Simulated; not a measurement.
Single-point calculation of Al$_{2}$H$_{3}$OF

- system: Al$_{2}$H$_{3}$OF
- method: RHF-CCSD(T), frozen core/def2-TZVPP

The geometry comes from this level: PBE0-D4/def2-TZVP.

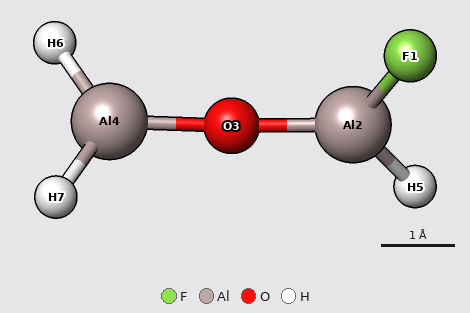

Figure 1. The structure (ball-and-stick view, seen at a tilt; atoms are numbered from 1 in the order of the input). Sticks mark near contacts. Bond lengths as drawn: Al–F 1.65 Å, Al–H 1.57 to 1.58 Å and Al–O 1.67 to 1.68 Å.

Input:
```yaml
crystal:
  periodic: [false, false, false]
  atoms:
    - {symbol: F, position_ang: [-2.617262, 0.449185, -0.901543]}
    - {symbol: Al, position_ang: [-1.084127, -0.043078, -1.248514]}
    - {symbol: O, position_ang: [0.065526, -0.026933, -0.038189]}
    - {symbol: Al, position_ang: [1.145130, 0.028617, 1.254162]}
    - {symbol: H, position_ang: [-0.766833, -0.508728, -2.709155]}
    - {symbol: H, position_ang: [1.280050, -1.253502, 2.169052]}
    - {symbol: H, position_ang: [1.977517, 1.354437, 1.474185]}
basis:
  gaussian: {orbitals: def2-TZVPP}
correlation: {method: ccsd_t}
```

Launched with:
```bash
dft run in.yaml --threads 2 --pin off --events-out ev --progress --plain --max-ram 4352MiB
```

Log:
```
Functional definition: HF
  name "HF"
  cite "Fock, Z. Phys. 61, 126 (1930) doi:10.1007/BF01340294"
  parent pbe
  exchange = exact_x
  correlation = 0
1139 factors; integrals over basis functions are off by at most 1.5e-3 eV
mean field evaluation 1: about -17958.8329 eV, gradient 5.3e1 eV
mean field evaluation 2: about -17958.9448 eV, gradient 5.4e1 eV
mean field evaluation 4: about -17964.1035 eV, gradient 3.1e0 eV
mean field evaluation 8: about -17964.1741 eV, gradient 2.5e-1 eV
mean field evaluation 16: about -17961.4804 eV, gradient 4.0e1 eV
mean field -17964.17434211 eV, -660.1712305178 hartree, gradient 8.4e-6 eV, S^2 0.000000; 0 other end points of the search recorded, 0 dependent functions left out
12 core orbitals not correlated: weight in the atoms' cores, before any rotation towards them, 1.000 or more for the frozen orbitals, at most 0.000 for the correlated occupied ones
reference -17964.17434211 eV, -660.1712305178 hartree; 11, 11 occupied and 165, 165 virtual orbitals, 1139 factors
second order -17.48874032 eV of doubles, -0.00000000 eV of singles
cycle   1  -17.51429433 eV  change   -2.6e-2 eV  update   1.0e-1
cycle   2  -17.95477176 eV  change   -4.4e-1 eV  update   3.1e-2
cycle   3  -18.08021711 eV  change   -1.3e-1 eV  update   1.6e-2
cycle   4  -18.06404318 eV  change    1.6e-2 eV  update   3.6e-3
cycle   5  -18.06307374 eV  change    9.7e-4 eV  update   1.7e-3
cycle   6  -18.06424949 eV  change   -1.2e-3 eV  update   4.7e-4
cycle   7  -18.06403102 eV  change    2.2e-4 eV  update   1.7e-4
cycle   8  -18.06393924 eV  change    9.2e-5 eV  update   5.4e-5
cycle   9  -18.06394718 eV  change   -7.9e-6 eV  update   2.1e-5
```

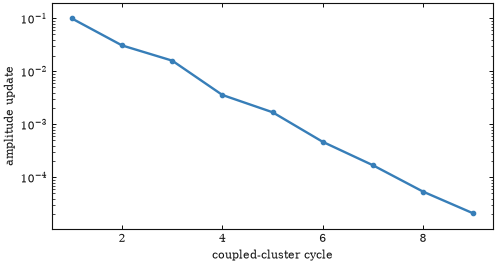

Figure 2. Convergence of the coupled-cluster equations: amplitude update against the coupled-cluster cycle. The residual falls at every step.

```
perturbative correction -0.53623875 eV, -0.0197064107 hartree
Total energy: -17982.77452804 eV, -660.8547747431 hartree
```

Results in brief:

- outcome: converged
- total energy: −17982.7745 eV
- mean-field energy: −17964.1743 eV
- CCSD correlation: −18.0639 eV
- (T) correction: −0.5362 eV
- T1 diagnostic: 0.013
- SCF solution under orbital rotations: stable
- hardware: 2 threads of Arm Neoverse V2, 95 GiB of memory available, shared host
- wall time: 44 s (CPU time 86 s)
- peak memory: 1.9 GiB
